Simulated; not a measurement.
**Polarisability and absorbance of two-dimensional TiTe2 (model structure)**

Aim: how much light one layer of TiTe2 (model structure) absorbs, and at which energies. The cell was made here by substitution or stacking, whether or not such a phase is known.

Method: DFT, PBE, plane-wave PAW, default files, scalar-relativistic, independent-particle optical response without local fields.

**1. Set-up**

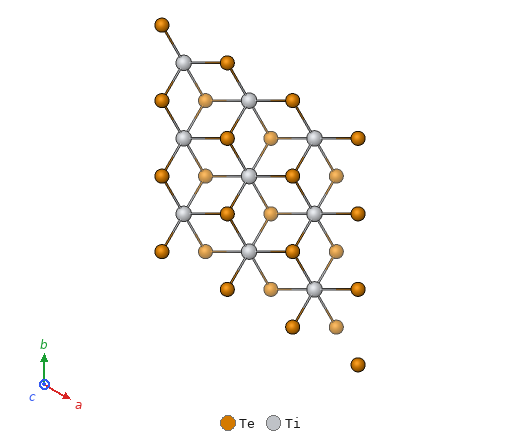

Start, viewed from above; tellurium orange, titanium light grey. 3×3×1 cells are drawn. Bonds to atoms that aren't drawn are left out. Some periodic images of atoms are drawn too.

The cell holds 3 atoms: 2 Te and 1 Ti. Cell: a = 3.822 Å, b = 3.822 Å, c = 30.425 Å, α = 90.0°, β = 90.0°, γ = 120.0°. All Se replaced by Te in a single layer of TiSe2. Vacuum lies along c. The height across the vacuum is the one that the program set for its solve, not the one typed.

**2. Relaxation**

Spectra hang on bond lengths, so the cell is first brought to its minimum.

This step: DFT, PBE, plane-wave PAW, default files, scalar-relativistic, relaxation.

input.yaml

```yaml
crystal:
  lattice:
    - [3.822416, 0.0, 0.0]
    - [-1.911208, 3.31030936, 0.0]
    - [0.0, 0.0, 19.0644416]
  atoms:
    - { symbol: Te, position: [0.0, 0.0, 0.58688063] }
    - { symbol: Te, position: [0.66666667, 0.33333333, 0.41311937] }
    - { symbol: Ti, position: [0.33333333, 0.66666667, 0.5] }
  periodic: [true, true, false]
kpoints:
  mp_grid: { grid: [8, 8, 1] }
scf:
  occupations: { method: fermi_dirac, width: 0.05 }
hamiltonian:
  xc: pbe
  pseudopotentials: { kind: paw }
output:
  forces: true
  stress: true
relax:
  f_tol: 0.02
  max_steps: 50
  cell: {}
```

The run is started by

```console
$ dft run input.yaml --threads 4 --pin off --max-ram 8192MiB --backend cpu --events-out ev --progress --plain --runs-dir out
```

Numbers of over 12 decimals in the logs are rounded to 6 here.

The log of the run:

```text
Warning: crystal.periodic: the lattice vector that does not repeat stood 0.000° off the slab's normal, 19.064 Å along it as the deck builds it. The run solves the slab on a vector along the normal, 30.425 Å long, with every atom where it was (on the deck's vector they left 15.75 Å outside them, and the widest stretch free of ions among them is 1.66 Å). A fractional position that the run reports is one of the run's ce [...]
crystal.periodic: the lattice vector that does not repeat stood 0.000° off the slab's normal, 19.064 Å along it as the deck builds it. The run solves the slab on a vector along the normal, 30.425 Å long, with every atom where it was (on the deck's vector they left 15.75 Å outside them, and the widest stretch free of ions among them is 1.66 Å). A fractional position that the run reports is one of the run's cell, which [...]
Engine: dft, x86_64-unknown-linux-gnu
Pseudopotentials: kind: paw
Pseudopotential: Te, paw, valence charge 16, recommended cutoff 420 eV (normal), Te.paw
Pseudopotential: Ti, paw, valence charge 12, recommended cutoff 420 eV (normal), Ti.paw
Functional definition: PBE
  parameter kappa = 0.804
  parameter beta = 0.066725
  exchange = pbe_x(kappa = kappa, mu = beta*pi^2/3)
  correlation = pbe_c(beta = beta)
Crystal: 3 atoms, lattice volume = 384.983 Å³
Basis set: ecut = 420 eV, 7517 PW (Γ), exchange–correlation on 54×54×432 points (8 copies of the dense FFT grid, shifted against one another)
Bands: 27, of which v1, the nominal top of the filled ones, is band 22 counted from 1 (21 counted from 0)
Symmetry: 12 space group operations
Space group: P-3m1 (ITA 164), of the structure as read, at distance tolerance 7.3e-5 Å
k-points: 10 of 64
Non-local potential: Te, projectors of the file, l = 0: 2, l = 1: 2, l = 2: 2, l = 3: 2
Non-local potential: Ti, projectors of the file, l = 0: 3, l = 1: 2, l = 2: 3, l = 3: 1
PAW form: soft (Blöchl's): semilocal exchange-correlation on the pseudo side does not see the compensation charge
PAW one-centre angular grid: Te, 590 points (default); XC on 64 Gauss nodes
PAW one-centre angular grid: Ti, 590 points (default); XC on 64 Gauss nodes
Initial density: superposition of atomic densities (neutral atoms: chi_scale 0, normalization atom), corrected by the library's trained network
Initial wavefunctions: pseudopotential atomic-orbital guess
Functional: x = pbe(κ = 0.804, μ = 0.219515), c = pbe(β = 0.066725)
SCF iter   1: F=—  HF=-16461.629348 eV  |F-HF|=—  |Δ(HF+E_count)|=         —  Δρ=2.46e-3  dr2=5.23e-2  ethr=1.77e-3  ⟨swp⟩=12.8  Hψ=1683  notcnv=0
preconditioner: auto → LDOS  [metal: Δε(μ)=0.120 eV  Ē_g=6.157 eV  σ=0.050 eV  W_gap=0.45  n_scr=24 (ndim 8)  ℏωp=7.6 eV  f_vac=0.756  D(μ)=1.45/eV (n_scr^D=6)  β→1.0]
SCF iter   2: F=—  HF=-16461.628665 eV  |F-HF|=—  |Δ(HF+E_count)|=   6.83e-4  Δρ=2.73e-3  dr2=6.76e-2  ethr=1.19e-4  ⟨swp⟩=4.2  Hψ=740  notcnv=0
SCF iter   3: F=—  HF=-16461.622518 eV  |F-HF|=—  |Δ(HF+E_count)|=   6.15e-3  Δρ=3.35e-4  dr2=1.05e-3  ethr=1.19e-4  ⟨swp⟩=2.4  Hψ=353  notcnv=0
SCF iter   4: F=—  HF=-16461.622476 eV  |F-HF|=—  |Δ(HF+E_count)|=   4.25e-5  Δρ=1.08e-4  dr2=5.26e-5  ethr=2.38e-6  ⟨swp⟩=3.7  Hψ=575  notcnv=0
SCF iter   5: F=—  HF=-16461.622520 eV  |F-HF|=—  |Δ(HF+E_count)|=   4.37e-5  Δρ=3.06e-5  dr2=5.69e-6  ethr=1.19e-7  ⟨swp⟩=3.0  Hψ=561  notcnv=0
SCF iter   6: F=—  HF=-16461.622521 eV  |F-HF|=—  |Δ(HF+E_count)|=   1.14e-6  Δρ=9.24e-6  dr2=5.33e-7  ethr=1.29e-8  ⟨swp⟩=3.0  Hψ=576  notcnv=0
SCF iter   7: F=-16461.622521 eV  HF=-16461.622521 eV  |F-HF|=9.69e-8  |Δ(HF+E_count)|=   4.68e-7  Δρ=3.00e-6  dr2=4.29e-8  ethr=2.27e-10  ⟨swp⟩=7.9  Hψ=1274  notcnv=0
SCF 1 converged in 7 iterations: F = -16461.622521 eV  dr2 = 4.29e-8
  greatest PAW one-centre occupation: 0.999 electrons in one spin orbital (limit 2), on the Ti atom at site 2 (counted from 0), in its partial waves of l = 0
relax step   1: F+E_penalty+E_count = -16461.62252137 eV  Δ(F+E_penalty+E_count) = +0.000e0 eV  max|allowed force component| = 4.467e-1 eV/Å  Δτ_max = 0.0000 Å  P = +0.172 N/m  Ω = 384.983 Å³  fix = [c, alpha, beta]  reactions: c +0.000 N/m  (7 SCF iters, dr2 threshold 1.00e-7 eV, accepted)
Crystal: 3 atoms, lattice volume = 374.538 Å³
Basis set: ecut = 420 eV, 7361 PW (Γ), exchange–correlation on 54×54×432 points (8 copies of the dense FFT grid, shifted against one another)
Initial density: handed on by an earlier stage of this run
Initial wavefunctions: those handed on with the density
iter 1 solved again at ethr=2.29e-4 eV; its pass at ethr=3.10e-3 eV (dr2=1.01e-1 eV) is discarded
SCF iter   1: F=—  HF=-16461.606216 eV  |F-HF|=—  |Δ(HF+E_count)|=         —  Δρ=3.99e-3  dr2=1.00e-1  ethr=2.29e-4  ⟨swp⟩=2.0  Hψ=1955  notcnv=0
preconditioner: auto → LDOS  [insulator: Δε(μ)=0.143 eV  Ē_g=5.979 eV  σ=0.050 eV  W_gap=0.59  n_scr=18 (ndim 8)  ℏωp=7.7 eV  f_vac=0.742  D(μ)=1.39/eV (n_scr^D=6)  ε∞_Penn≈2.6  β→1.0]
SCF iter   2: F=—  HF=-16461.608947 eV  |F-HF|=—  |Δ(HF+E_count)|=   2.73e-3  Δρ=3.60e-3  dr2=1.36e-1  ethr=2.28e-4  ⟨swp⟩=3.2  Hψ=460  notcnv=0
SCF iter   3: F=—  HF=-16461.599235 eV  |F-HF|=—  |Δ(HF+E_count)|=   9.71e-3  Δρ=1.08e-3  dr2=1.48e-2  ethr=2.28e-4  ⟨swp⟩=3.0  Hψ=451  notcnv=0
SCF iter   4: F=—  HF=-16461.597970 eV  |F-HF|=—  |Δ(HF+E_count)|=   1.27e-3  Δρ=2.80e-4  dr2=3.88e-4  ethr=3.36e-5  ⟨swp⟩=2.6  Hψ=378  notcnv=0
SCF iter   5: F=—  HF=-16461.597839 eV  |F-HF|=—  |Δ(HF+E_count)|=   1.31e-4  Δρ=5.17e-5  dr2=1.59e-5  ethr=8.81e-7  ⟨swp⟩=3.3  Hψ=562  notcnv=0
SCF iter   6: F=—  HF=-16461.597919 eV  |F-HF|=—  |Δ(HF+E_count)|=   7.95e-5  Δρ=2.20e-5  dr2=1.22e-6  ethr=3.60e-8  ⟨swp⟩=3.2  Hψ=526  notcnv=0
SCF iter   7: F=-16461.597923 eV  HF=-16461.597923 eV  |F-HF|=9.86e-8  |Δ(HF+E_count)|=   3.93e-6  Δρ=2.87e-6  dr2=2.21e-8  ethr=6.82e-10  ⟨swp⟩=6.8  Hψ=1154  notcnv=0
SCF 2 converged in 7 iterations: F = -16461.597923 eV  dr2 = 2.21e-8
relax step   2: F+E_penalty+E_count = -16461.59792287 eV  Δ(F+E_penalty+E_count) = +2.460e-2 eV  max|allowed force component| = 6.866e-1 eV/Å  Δτ_max = 0.1707 Å  P = -1.784 N/m  Ω = 374.538 Å³  energy of the carried Pulay correction = +3.285e-4 eV  fix = [c, alpha, beta]  (7 SCF iters, dr2 threshold 3.00e-7 eV, rejected (line search))
Crystal: 3 atoms, lattice volume = 376.234 Å³
iter 1 solved again at ethr=1.04e-4 eV; its pass at ethr=3.10e-3 eV (dr2=4.59e-2 eV) is discarded
SCF iter   1: F=—  HF=-16461.663734 eV  |F-HF|=—  |Δ(HF+E_count)|=         —  Δρ=2.56e-3  dr2=5.28e-2  ethr=1.04e-4  ⟨swp⟩=2.0  Hψ=1718  notcnv=0
preconditioner: auto → LDOS  [metal: Δε(μ)=0.039 eV  Ē_g=5.998 eV  σ=0.050 eV  W_gap=0.19  n_scr=18 (ndim 8)  ℏωp=7.7 eV  f_vac=0.751  D(μ)=2.13/eV (n_scr^D=8)  β→1.0]
SCF iter   2: F=—  HF=-16461.660156 eV  |F-HF|=—  |Δ(HF+E_count)|=   3.58e-3  Δρ=1.40e-3  dr2=1.91e-2  ethr=1.04e-4  ⟨swp⟩=2.5  Hψ=399  notcnv=0
SCF iter   3: F=—  HF=-16461.658975 eV  |F-HF|=—  |Δ(HF+E_count)|=   1.18e-3  Δρ=3.00e-4  dr2=1.24e-3  ethr=4.34e-5  ⟨swp⟩=2.8  Hψ=433  notcnv=0
SCF iter   4: F=—  HF=-16461.658877 eV  |F-HF|=—  |Δ(HF+E_count)|=   9.74e-5  Δρ=1.23e-4  dr2=1.26e-4  ethr=2.82e-6  ⟨swp⟩=3.2  Hψ=438  notcnv=0
SCF iter   5: F=—  HF=-16461.658849 eV  |F-HF|=—  |Δ(HF+E_count)|=   2.85e-5  Δρ=2.73e-5  dr2=7.24e-6  ethr=2.85e-7  ⟨swp⟩=3.0  Hψ=525  notcnv=0
SCF iter   6: F=—  HF=-16461.658855 eV  |F-HF|=—  |Δ(HF+E_count)|=   6.04e-6  Δρ=8.40e-6  dr2=3.61e-7  ethr=1.64e-8  ⟨swp⟩=3.3  Hψ=499  notcnv=0
SCF iter   7: F=—  HF=-16461.658908 eV  |F-HF|=—  |Δ(HF+E_count)|=   5.31e-5  Δρ=1.80e-6  dr2=1.91e-8  ethr=8.19e-10  ⟨swp⟩=3.6  Hψ=580  notcnv=0
SCF iter   8: F=—  HF=-16461.658908 eV  |F-HF|=—  |Δ(HF+E_count)|=   2.80e-8  Δρ=4.36e-7  dr2=8.16e-10  ethr=4.35e-11  ⟨swp⟩=2.9  Hψ=550  notcnv=0
SCF iter   9: F=—  HF=-16461.658908 eV  |F-HF|=—  |Δ(HF+E_count)|=   7.71e-9  Δρ=1.05e-7  dr2=3.18e-11  ethr=1.85e-12  ⟨swp⟩=3.0  Hψ=548  notcnv=0
SCF iter  10: F=-16461.658908 eV  HF=-16461.658908 eV  |F-HF|=3.64e-12  |Δ(HF+E_count)|=   1.74e-9  Δρ=1.68e-8  dr2=1.80e-12  ethr=1.00e-12  ⟨swp⟩=9.3  Hψ=1506  notcnv=0
SCF 3 converged in 10 iterations: F = -16461.658908 eV  dr2 = 1.80e-12
relax step   3: F+E_penalty+E_count = -16461.65890791 eV  Δ(F+E_penalty+E_count) = -3.639e-2 eV  max|allowed force component| = 3.191e-2 eV/Å  Δτ_max = 0.0810 Å  P = -0.495 N/m  Ω = 376.234 Å³  energy of the carried Pulay correction = +2.746e-4 eV  fix = [c, alpha, beta]  reactions: c -0.000 N/m  (10 SCF iters, accepted)
[...]
relax step   4: F+E_penalty+E_count = -16461.66144293 eV  Δ(F+E_penalty+E_count) = -2.535e-3 eV  max|allowed force component| = 3.128e-2 eV/Å  Δτ_max = 0.0095 Å  P = -0.247 N/m  Ω = 372.301 Å³  energy of the carried Pulay correction = +4.001e-4 eV  fix = [c, alpha, beta]  reactions: c -0.000 N/m  (6 SCF iters, dr2 threshold 3.00e-7 eV, accepted)
[...]
relax step   5: F+E_penalty+E_count = -16461.66209636 eV  Δ(F+E_penalty+E_count) = -6.534e-4 eV  max|allowed force component| = 1.888e-3 eV/Å  Δτ_max = 0.0022 Å  P = -0.012 N/m  Ω = 369.865 Å³  energy of the carried Pulay correction = +4.785e-4 eV  fix = [c, alpha, beta]  reactions: c -0.000 N/m  (7 SCF iters, dr2 threshold 8.59e-8 eV, accepted)
Initial wavefunctions: pseudopotential atomic-orbital guess (no wavefunctions were taken with the density)
iter 1 solved again at ethr=1.26e-6 eV; its pass at ethr=3.10e-3 eV (dr2=5.54e-4 eV) is discarded
SCF iter   1: F=—  HF=-16461.661557 eV  |F-HF|=—  |Δ(HF+E_count)|=         —  Δρ=1.81e-5  dr2=1.74e-7  ethr=1.26e-6  ⟨swp⟩=5.2  Hψ=2643  notcnv=0
eigensolver tolerance schedule: the retry pair's looser diagonalisation over-reported the residual by 3181.22 of it (diagonalisation noise at an unbounded share of the residual, at the tolerance the schedule requests for it); recorded, not acted on — ethr = c·dr2/N_el stays at c = 1.0e-1
preconditioner: auto → LDOS  [metal: Δε(μ)=0.086 eV  Ē_g=6.111 eV  σ=0.050 eV  W_gap=0.40  n_scr=18 (ndim 8)  ℏωp=7.7 eV  f_vac=0.749  D(μ)=1.81/eV (n_scr^D=8)  β→1.0]
SCF iter   2: F=—  HF=-16461.661614 eV  |F-HF|=—  |Δ(HF+E_count)|=   5.72e-5  Δρ=5.20e-6  dr2=8.05e-8  ethr=3.96e-10  ⟨swp⟩=4.8  Hψ=828  notcnv=0
SCF iter   3: F=—  HF=-16461.661614 eV  |F-HF|=—  |Δ(HF+E_count)|=   6.50e-8  Δρ=1.26e-6  dr2=7.50e-9  ethr=1.83e-10  ⟨swp⟩=2.9  Hψ=513  notcnv=0
SCF iter   4: F=—  HF=-16461.661614 eV  |F-HF|=—  |Δ(HF+E_count)|=   2.00e-9  Δρ=4.41e-7  dr2=8.11e-10  ethr=1.71e-11  ⟨swp⟩=3.1  Hψ=568  notcnv=0
SCF iter   5: F=—  HF=-16461.661614 eV  |F-HF|=—  |Δ(HF+E_count)|=   4.00e-9  Δρ=1.06e-7  dr2=5.48e-11  ethr=1.84e-12  ⟨swp⟩=3.3  Hψ=628  notcnv=0
SCF iter   6: F=-16461.661614 eV  HF=-16461.661614 eV  |F-HF|=5.09e-10  |Δ(HF+E_count)|=   1.39e-9  Δρ=4.43e-8  dr2=1.01e-11  ethr=1.00e-12  ⟨swp⟩=9.9  Hψ=1549  notcnv=0
SCF 6 converged in 6 iterations: F = -16461.661614 eV  dr2 = 1.01e-11
relax step   6: F+E_penalty+E_count = -16461.66161386 eV  Δ(F+E_penalty+E_count) = +4.825e-4 eV  max|allowed force component| = 1.772e-3 eV/Å  Δτ_max = 0.0000 Å  P = -0.011 N/m  Ω = 369.865 Å³  fix = [c, alpha, beta]  reactions: c -0.000 N/m  stress off target by 1.09e-2 N/m on what of the cell is left free  SCF on the basis re-selected at this cell (its energy is not comparable with the rows above)  (6 SCF iters)
basis re-selected at this cell: Δ(F+E_penalty+E_count) = +4.825e-4 eV, ΔP = +0.001 N/m vs the last step (what re-selecting the basis moved, of the pressure what is left beyond the Pulay correction that the steps carried, after the strain that the cell walked since its last selection, with what the two solves' SCF thresholds leave and, on support functions, any second-order correction that the steps lacked; it is no m [...]
SCF converged after 6 iterations
Free energy (F): -16461.661614 eV
Harris-Foulkes:  -16461.661614 eV  (|F-HF|=5.09e-10)
Internal energy: -16461.647712 eV  (E = F + TS)
E sigma→0 (E₀):  -16461.654663 eV
Entropy (-TS):   -0.013902 eV (-4.634 meV/atom)
Fermi energy:    -4.874678 eV
--- Per-component energies (eV) ---
  E_band       = -1328.599331
  E_kinetic    = 632.089064
  E_local      = -86803.946281  (includes V_loc(G=0)·N_el)
  E_nonlocal   = -612.131190
  E_hartree    = 43358.177950
  E_xc         = -345.933620
  E_vxc        = -330.029596  (∫ρ·V_xc dr)
  E_paw        = -10372.408473  (= ΣΔE_a)
  E_vpaw       = -930.937275  (= ΣTr[D̂ρ^β])
  E_aug_tail   = -0.000221  (compensation charges beyond the density's cutoff)
  E_ewald      = 37682.505059
  E_smearing   = -0.013902  (= −TS)
  E_closure    = 0.000000  (closes the sum)
  Σ components = -16461.661614   (vs F -16461.661614, Δ=0.00e0)
--- Forces (eV/Å), atoms counted from 1 ---
  atom   1  Te     0.00000000     0.00000000    -0.00177216
  atom   2  Te     0.00000000    -0.00000000     0.00177216
  atom   3  Ti     0.00000000     0.00000000     0.00000000
  max |Σ_I F_I| component: 2.31e-18 eV/Å
--- 2D stress c σ (N/m, compression-positive) ---
       -0.010949      -0.000000       0.000000
       -0.000000      -0.010949      -0.000000
        0.000000      -0.000000      -0.000000
  P = ½ c Tr σ = -0.0109 N/m
--- Relaxed structure (5 steps of the walk, 4 accepted, 1 SCFs on fresh bases) ---
  F+E_penalty+E_count = -16461.66161386 eV   max|allowed force component| = 1.772e-3 eV/Å   (the final SCF, on the basis selected at the relaxed cell)
  cell:  # Å, volume = 369.8651 Å³
    - [3.746613, 0.0, 0]
    - [-1.873306, 3.244662, 0]
    - [0, 0, 30.425323]
  atoms:
    - { symbol: Te, position: [0, 0, 0.370786] }
    - { symbol: Te, position: [0.666667, 0.333333, 0.255812] }
    - { symbol: Ti, position: [0.333333, 0.666667, 0.313299] }
```

Elapsed: 12 s, on 4 threads of Intel Xeon Platinum 8259CL at 2.50GHz (Skylake/Cascade Lake), shared host; peak memory 0.81 GiB.

With the open boundary the program solves in a cell lengthened to 30.4 Å along the normal; volumes below are of that cell.

Relaxation path:

| step | energy less that of the first step (eV) | largest force component (eV/Å) | volume (Å³) |
| --- | --- | --- | --- |
| 1 | 0.0000 | 0.4467 | 384.98 |
| 2 | 0.0246 | 0.6866 | 374.54 |
| 3 | -0.0364 | 0.0319 | 376.23 |
| 4 | -0.0389 | 0.0313 | 372.30 |
| 5 | -0.0396 | 0.0019 | 369.87 |
| 6* | -0.0391 | 0.0018 | 369.87 |

Relaxation steps marked * repeat the geometry before them on a plane-wave basis chosen anew for their cell, so energy and pressure can jump there. Relaxation step 2 was tried and not accepted.

Forces are held to the 12 operations that the run works with; a distortion that breaks them can't arise in this run.

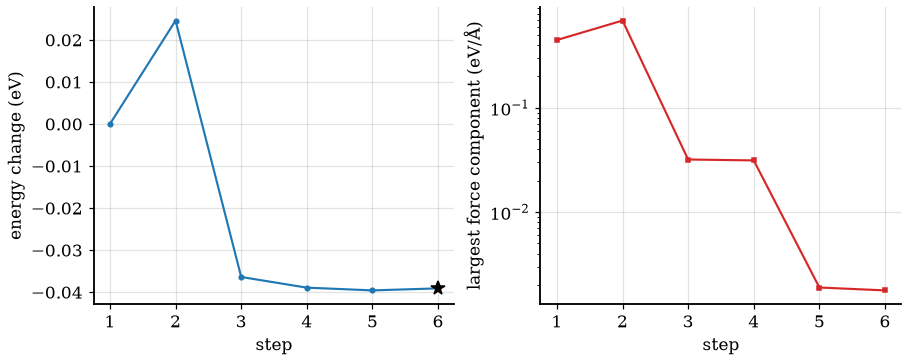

Energy and largest force along the relaxation. Stars mark steps on a basis chosen anew.

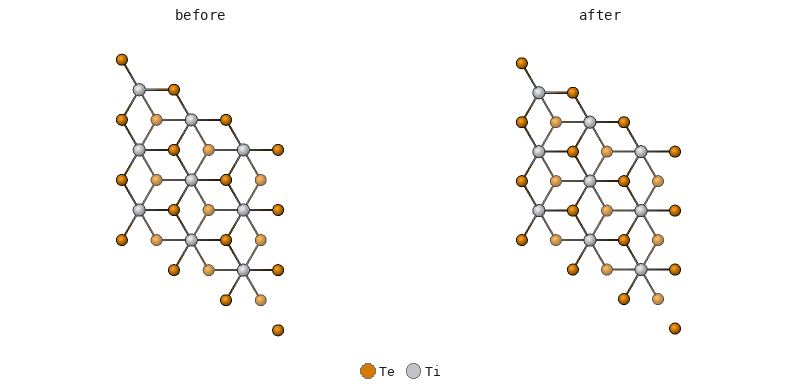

The structure before and after the relaxation, drawn at the same scale. Bonds to atoms that aren't drawn are left out.

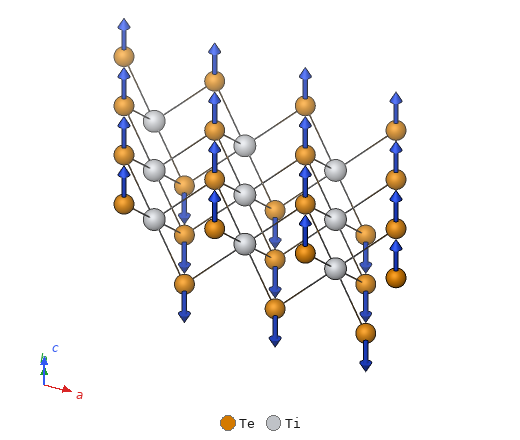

Displacements in the relaxation, exaggerated, measured against the changing cell; the longest in the cell stands for 0.09 Å. Bonds to atoms that aren't drawn are left out. 3×3×1 cells are drawn. Some periodic images of atoms are drawn too.

| cell as run | before | after | change |
| --- | --- | --- | --- |
| a (Å) | 3.822 | 3.747 | -2.0 % |
| b (Å) | 3.822 | 3.747 | -2.0 % |

The atoms that moved most (Å, along periodic axes as changes of fractional coordinates times the final cell, across vacuum about the mean position):

| atom | dx | dy | dz | length |
| --- | --- | --- | --- | --- |
| Te1 | 0.000 | 0.000 | 0.093 | 0.093 |
| Te2 | 0.000 | 0.000 | -0.093 | 0.093 |

The relaxed structure:

```
Te Ti
1.0
     3.74661    0.00000    0.00000
    -1.87331    3.24466    0.00000
     0.00000    0.00000   30.42532
Te Ti
2 1
Direct
  0.00000 0.00000 0.37079
  0.66667 0.33333 0.25581
  0.33333 0.66667 0.31330
```

The relaxation ends with a largest force component of 0.0018 eV/Å.

(Part 1 of 2 ends here.)

[Logs are printed without paths, hosts, clocks, repeated set-up lines and the standing remarks that a program may print on its own settings, such as how far it seeks lower states.]

[Hosts, paths, dates, database ids (printed as entryN), source tags and the programs' standing remarks are cut or masked in the printed files.]
